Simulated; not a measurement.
System: Ge2Sb2S, space group I4/mmm (No. 139), 5 atoms in the cell.

```cif
data_structure
_symmetry_space_group_name_H-M 'I4/mmm'
_symmetry_Int_Tables_number 139
_cell_length_a 5.1464
_cell_length_b 5.1464
_cell_length_c 9.0134
_cell_angle_alpha 90.000
_cell_angle_beta 90.000
_cell_angle_gamma 90.000
_cell_volume 238.73
loop_
_atom_site_label
_atom_site_type_symbol
_atom_site_symmetry_multiplicity
_atom_site_Wyckoff_symbol
_atom_site_fract_x
_atom_site_fract_y
_atom_site_fract_z
_atom_site_occupancy
Ge1 Ge 4 e 0.00000 0.00000 0.36379 1
Sb1 Sb 4 d 0.00000 0.50000 0.25000 1
S1 S 2 a 0.00000 0.00000 0.00000 1
```

Computed with an electronic-structure code: DFT PBE, scalar-relativistic, plane waves, PAW, no spin polarisation, 10×10×10 k mesh, 420 eV cutoff.

What will the band structure and density of states look like? The path is Γ–X–P–N–Γ–M–S|S0–Γ|X–R|G–M.

A metal: bands cross the Fermi level along this path. At Γ the nearest levels lie 0.12 eV below and 2.68 eV above the Fermi level. The density of states at the Fermi level is about 2.3 per eV and cell (mean within 0.25 eV), or 0.45 per atom. By projected weight, the states within 0.3 eV of the Fermi level are Sb 5p (40 %), S 3p (30 %) and Ge 4p (20 %).

The structure is an invented one, so it need not be a known or stable phase.

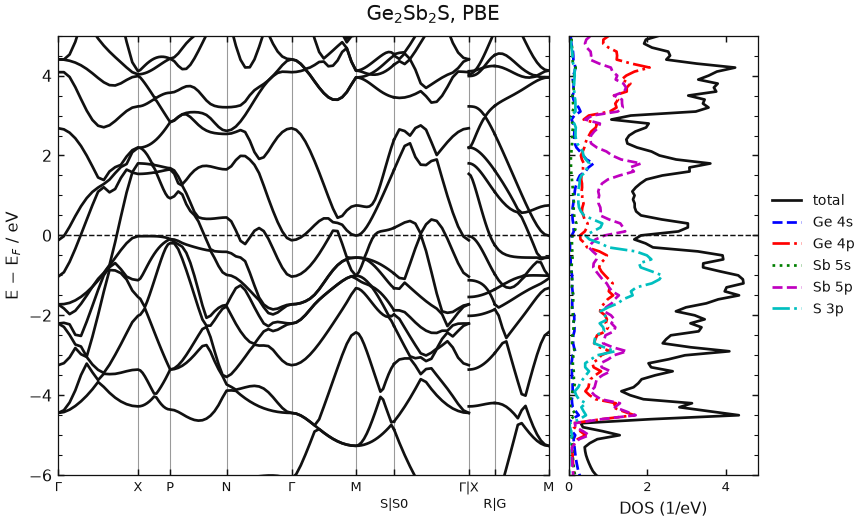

Band structure and density of states. Energies are counted from the Fermi level. The partial curves are projected on Löwdin-orthogonalised atomic shells.

Timing: the PBE single point behind this (5 atoms in its input) needed 2 min of wall time on one thread of Arm Neoverse V2, with a peak memory of 0.8 GiB. Launch command: `dft run input.yaml --threads 1 --pin off --max-ram 2560MiB --backend cpu --events-out ev --progress --plain --runs-dir out`. The host was shared, so the time is rough. The program was a development build.
